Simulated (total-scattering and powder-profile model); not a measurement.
# Ripples and resolution in the pair distribution function of K₃SiF₇

K₃SiF₇ (space group P4/mbm, No. 127), a = 7.610 Å and c = 5.506 Å (computed by DFT). G(r) was computed from the structure for X-rays, with the data cut at Q = 8 and 16 Å⁻¹.

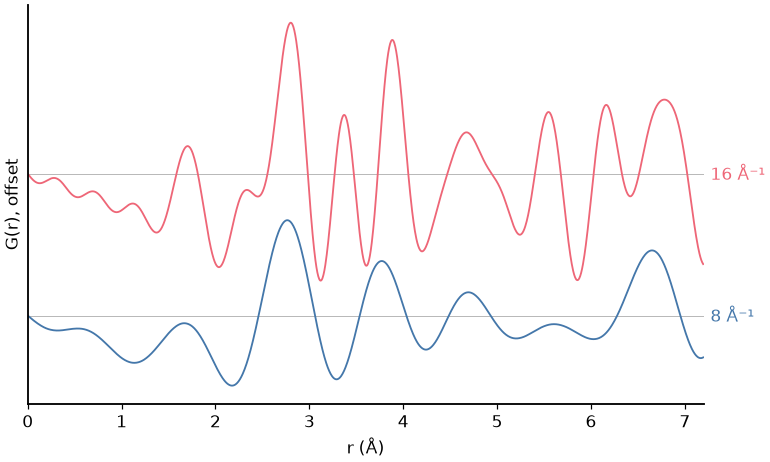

Two distances can be told apart only if they differ by about π/Q_max, which is 0.39 Å at 8 Å⁻¹ and 0.20 Å at 16 Å⁻¹. The cut also leaves ripples around every peak, with a period of about 2π/Q_max, 0.79 Å in the lowest curve. They are no distances, though they look like small peaks. The run says nothing on whether this crystal structure is the stable one.
